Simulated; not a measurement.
# ScAl: one atom moved over a plane, part 2 of 2

This session takes ScAl and sets out to map the energy of atom 3 (Al) over a plane.

DFT PBEsol, scalar-relativistic, plane waves, PAW. The steps go on from the part before.

**7. At p = 0.200, q = -0.200**

File input.yaml:

```yaml
crystal:
  lattice:
    - [1.645357315, -5.5086346001, 0.0]
    - [1.645357315, 5.5086346001, 0.0]
    - [0.0, 0.0, 4.3368114787]
  atoms:
    - { symbol: Sc, position: [0.8372590795, 0.1627409205, 0.25] }
    - { symbol: Sc, position: [0.1627409205, 0.8372590795, 0.75] }
    - { symbol: Al, position: [0.5997439518, 0.4862078077, 0.2038831695] }
    - { symbol: Al, position: [0.4303955931, 0.5696044069, 0.75] }
basis:
  ecutwfc: 420
kpoints:
  mp_grid: { grid: [16, 16, 12] }
hamiltonian:
  xc: pbesol
scf:
  occupations: { method: gaussian, width: 0.15 }
output:
  forces: true
  stress: true
  eigenvalues: true
```

Started as:

```console
$ dft run input.yaml --threads 2 --pin off --max-ram 5120MiB --backend cpu --events-out ev --progress --plain --runs-dir out
```

Output, cut to the lines that bear on the results:

```text
[...]
SCF converged after 6 iterations
Free energy (F): -5273.228570 eV
[...]
E sigma→0 (E₀):  -5273.201269 eV
Entropy (-TS):   -0.054600 eV (-13.650 meV/atom)
Fermi energy:    8.871325 eV
[...]
--- Forces (eV/Å), atoms counted from 1 ---
  atom   1  Sc     0.15703092     0.42563391    -0.14039893
  atom   2  Sc     0.32162369     0.10302935    -0.65138753
  atom   3  Al    -0.46642797    -1.04097277     1.81352958
  atom   4  Al    -0.01222709     0.51230817    -1.02174309
[...]
--- Stress (GPa, compression-positive) ---
       -0.153047      -0.156496      -0.282266
       -0.156496       1.783405      -1.244589
       -0.282266      -1.244589       2.143721
  P = ⅓ Tr σ = 1.2580 GPa (12.580 kbar)
--- Band table (eV; the first three rows and the last of 1540) ---
  k-point 0: bands = ["-40.2079", "-40.1432", "-19.0156", "-19.0008", "-18.8898", "-18.8712", "-18.8122", "-18.7267", "0.4815", "4.8394", "6.3925", "7.3205", "7.7168", "9.5030", "9.9301", "10.4706", "10.7179", "10.8910"]
[...]
```

Wall time 43 s (2 threads of Intel Xeon 6975P-C (Granite Rapids), shared host); peak memory 2 GiB.

**8. p = 0.200, q = 0.000**

Edit input.yaml of step 7 so:

```diff
@@ -8,3 +8,3 @@
     - { symbol: Sc, position: [0.1627409205, 0.8372590795, 0.75] }
-    - { symbol: Al, position: [0.5997439518, 0.4862078077, 0.2038831695] }
+    - { symbol: Al, position: [0.5997439518, 0.4862078077, 0.25] }
     - { symbol: Al, position: [0.4303955931, 0.5696044069, 0.75] }
@@ -22 +22,5 @@
   eigenvalues: true
+  write_density: true
+  write_potential: true
+  elf: true
+  volumetric_format: npy
```

Started as:

```console
$ dft run input.yaml --threads 2 --pin off --max-ram 5120MiB --backend cpu --events-out ev --progress --plain --runs-dir out
```

Output, cut to the lines that bear on the results:

```text
[...]
SCF converged after 6 iterations
Free energy (F): -5273.406952 eV
[...]
E sigma→0 (E₀):  -5273.378789 eV
Entropy (-TS):   -0.056325 eV (-14.081 meV/atom)
Fermi energy:    8.874371 eV
[...]
--- Forces (eV/Å), atoms counted from 1 ---
  atom   1  Sc     0.15975839     0.47787529     0.00000000
  atom   2  Sc     0.28352686     0.18609667     0.00000000
  atom   3  Al    -0.45886013    -0.91716219     0.00000000
  atom   4  Al     0.01557439     0.25319007     0.00000000
[...]
--- Stress (GPa, compression-positive) ---
       -0.339018       0.034643       0.000000
        0.034643       1.047171       0.000000
        0.000000       0.000000       0.433452
  P = ⅓ Tr σ = 0.3805 GPa (3.805 kbar)
--- Band table (eV; the first three rows and the last of 910) ---
  k-point 0: bands = ["-40.2194", "-40.1266", "-19.0149", "-19.0056", "-18.8790", "-18.8626", "-18.8187", "-18.7126", "0.4968", "4.8325", "6.4457", "7.2683", "7.7224", "9.5242", "9.9333", "10.5478", "10.7498", "10.8171"]
[...]
```

Wall time 33 s (2 threads of Intel Xeon 6975P-C (Granite Rapids), shared host); peak memory 1.3 GiB.

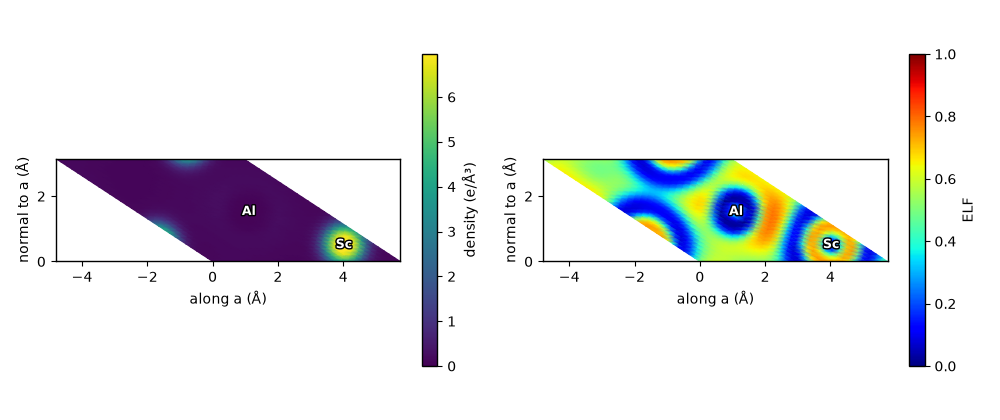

Density (left) and ELF (right) in a lattice plane of the grid's cell (edges 5.75 and 5.75 Å, at 0.250 of the third edge), which holds Sc and Al. Only atoms in the plane are labelled. Both are smooth fields of the valence electrons: close to the nuclei they are not physical.

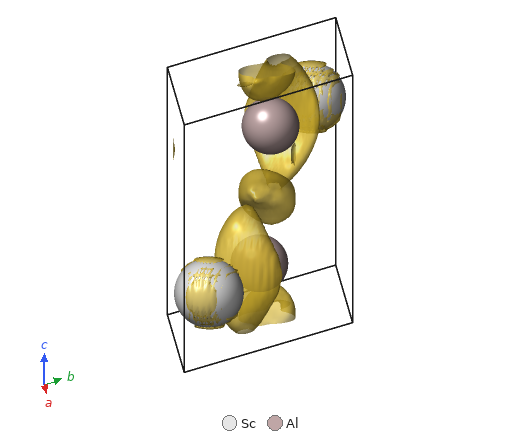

Surface of ELF = 0.75, drawn in one cell.

Outside the cores ELF peaks at 0.81 beside Al, off the lines to its neighbours, 1.2 Å from Al; 0.81 on the Al–Sc line, 1.2 Å from Al.

**9. At p = -0.200, q = -0.100**

Edit input.yaml of step 8 so:

```diff
@@ -8,3 +8,3 @@
     - { symbol: Sc, position: [0.1627409205, 0.8372590795, 0.75] }
-    - { symbol: Al, position: [0.5997439518, 0.4862078077, 0.25] }
+    - { symbol: Al, position: [0.539464862, 0.3745833785, 0.2269415847] }
     - { symbol: Al, position: [0.4303955931, 0.5696044069, 0.75] }
@@ -22,5 +22 @@
   eigenvalues: true
-  write_density: true
-  write_potential: true
-  elf: true
-  volumetric_format: npy
```

Started as:

```console
$ dft run input.yaml --threads 2 --pin off --max-ram 5120MiB --backend cpu --events-out ev --progress --plain --runs-dir out
```

Output, cut to the lines that bear on the results:

```text
[...]
SCF converged after 6 iterations
Free energy (F): -5273.362276 eV
[...]
E sigma→0 (E₀):  -5273.335158 eV
Entropy (-TS):   -0.054237 eV (-13.559 meV/atom)
Fermi energy:    8.831109 eV
[...]
--- Forces (eV/Å), atoms counted from 1 ---
  atom   1  Sc    -0.01700210    -0.45875307    -0.06938063
  atom   2  Sc    -0.45415366    -0.22708652    -0.51526558
  atom   3  Al     0.53589717     0.91372468     0.79616544
  atom   4  Al    -0.06474112    -0.22788251    -0.21152251
[...]
--- Stress (GPa, compression-positive) ---
        0.807710       0.161480       0.388832
        0.161480       0.283332       0.188905
        0.388832       0.188905       0.992169
  P = ⅓ Tr σ = 0.6944 GPa (6.944 kbar)
--- Band table (eV; the first three rows and the last of 1540) ---
  k-point 0: bands = ["-40.1862", "-40.0978", "-18.9913", "-18.9821", "-18.8538", "-18.8414", "-18.7843", "-18.6833", "0.6444", "4.5838", "6.3504", "7.6287", "7.8666", "9.5512", "9.7923", "10.4386", "10.8940", "11.0624"]
[...]
```

It took 43 s on 2 threads of Intel Xeon 6975P-C (Granite Rapids), shared host; peak memory 2 GiB.

**10. At p = -0.100, q = -0.200**

Edit input.yaml of step 9 so:

```diff
@@ -8,3 +8,3 @@
     - { symbol: Sc, position: [0.1627409205, 0.8372590795, 0.75] }
-    - { symbol: Al, position: [0.539464862, 0.3745833785, 0.2269415847] }
+    - { symbol: Al, position: [0.5545346344, 0.4024894858, 0.2038831695] }
     - { symbol: Al, position: [0.4303955931, 0.5696044069, 0.75] }
```

Started as:

```console
$ dft run input.yaml --threads 2 --pin off --max-ram 5120MiB --backend cpu --events-out ev --progress --plain --runs-dir out
```

Output, cut to the lines that bear on the results:

```text
Warning: RAYON_NUM_THREADS=2 ignored (pool sized by the plan → 2); use --threads N
[...]
[... 4 set-up lines as earlier in the session ...]
[...]
Crystal: 4 atoms, lattice volume = 78.615 Å³
Basis set: ecut = 420 eV, 1533 PW (Γ), exchange–correlation on 80×80×60 points (8 copies of the dense FFT grid, shifted against one another)
Bands: 18, of which v1, the nominal top of the filled ones, is band 14 counted from 1 (13 counted from 0)
[... 2 set-up lines as earlier in the session ...]
k-points: 1540 of 3072 (time reversal used)
[...]
SCF converged after 6 iterations
Free energy (F): -5273.317921 eV
[...]
E sigma→0 (E₀):  -5273.291018 eV
Entropy (-TS):   -0.053805 eV (-13.451 meV/atom)
Fermi energy:    8.844023 eV
[...]
--- Forces (eV/Å), atoms counted from 1 ---
  atom   1  Sc    -0.02466355    -0.25393598    -0.14620736
  atom   2  Sc    -0.22544863    -0.19306814    -0.91266771
  atom   3  Al     0.27100503     0.41711864     1.62150129
  atom   4  Al    -0.02089271     0.02988606    -0.56263022
[...]
--- Stress (GPa, compression-positive) ---
        0.784966       0.154098       0.332239
        0.154098       0.530749      -0.056285
        0.332239      -0.056285       1.506257
  P = ⅓ Tr σ = 0.9407 GPa (9.407 kbar)
--- Band table (eV; the first three rows and the last of 1540) ---
  k-point 0: bands = ["-40.1938", "-40.1134", "-19.0015", "-18.9874", "-18.8658", "-18.8518", "-18.7914", "-18.7020", "0.5980", "4.6525", "6.3331", "7.5524", "7.8406", "9.5262", "9.8530", "10.4447", "10.8087", "11.0339"]
[...]
```

It took 42 s on 2 threads of Intel Xeon 6975P-C (Granite Rapids), shared host; peak memory 2 GiB.

**11. Results of the scan**

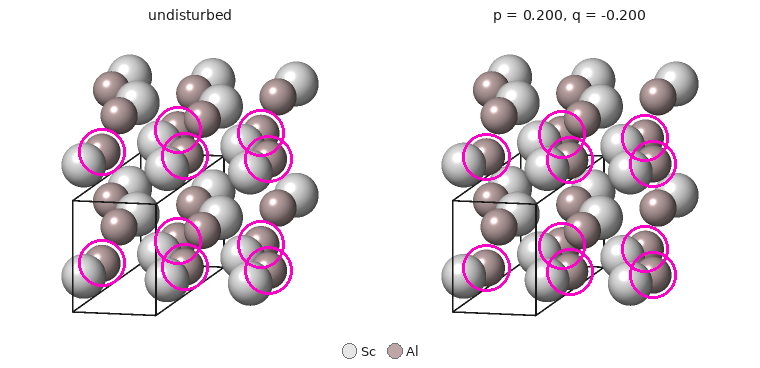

The undisturbed cell and the costliest point of the scan, at one scale, with neighbouring cells. Atom 3 and its images are ringed.

Energy above the undisturbed cell in eV/cell; points alike by symmetry are filled in, and a dash was not computed:

```csv
p \ q,-0.200,-0.100,0.000,0.100,0.200
-0.200,0.262,0.141,0.101,0.141,0.262
-0.100,0.185,–,–,–,0.185
0.000,0.163,–,0.000,–,0.163
0.100,–,–,–,–,–
0.200,0.275,–,0.096,–,0.275
```

Pressure in GPa:

```csv
p \ q,-0.200,-0.100,0.000,0.100,0.200
-0.200,1.3,0.7,0.5,0.7,1.3
-0.100,0.9,–,–,–,0.9
0.000,0.8,–,0.0,–,0.8
0.100,–,–,–,–,–
0.200,1.3,–,0.4,–,1.3
```

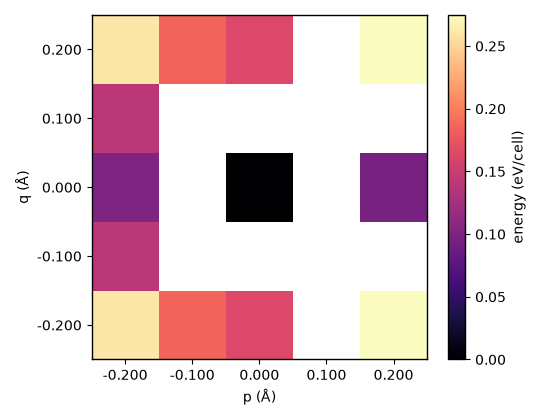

The energy map; blank cells were not computed.

**12. Summary of results**

The summary covers parts 1 to 2.

| quantity | value |
| --- | --- |
| highest point | 0.275 eV/cell at (p, q) = (0.200, -0.200) |
| lowest point away from the origin | 0.096 eV/cell at (0.200, 0.000) |

**Reading.** No computed point lies below the origin.
